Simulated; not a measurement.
# How much light ZnO reflects

Zincite (ZnO), hexagonal, space group P6₃mc (No. 186), with a = 3.249 Å and c = 5.206 Å. The run used LDA, from independent transitions between the bands, on a mesh of 12 × 12 × 7 k-points with the bands interpolated in between, with Gaussian lines of 0.17 eV full width. The curve follows from the dielectric function for the field along the optic axis.

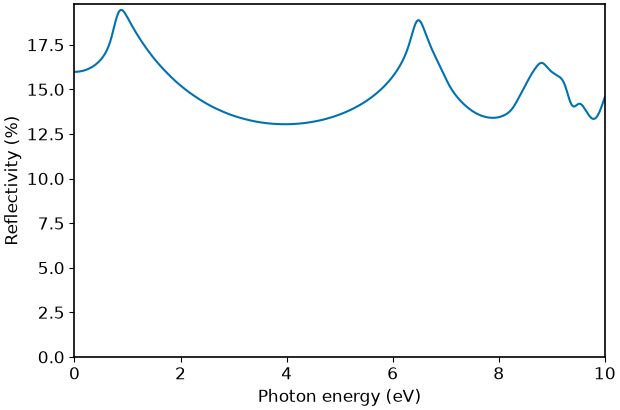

At normal incidence a surface in air reflects 16.0 % of light far below the gap, as long as the ions hold still.

The attraction between electron and hole is left out; it would move strength to lower energies. Local fields are left out too. The gap of LDA is as a rule too small: direct transitions that show just above it here may need more energy in the real crystal.

Unless a measurement is named, the values are calculated.

Cost of the run (SCF, optical response and bands, LDA, ZnO, 4 atoms, k-mesh 8×8×5, cutoff 420 eV, dense mesh 12×12×7): 32 s of wall time on 4 threads of Arm Neoverse V1, shared host.
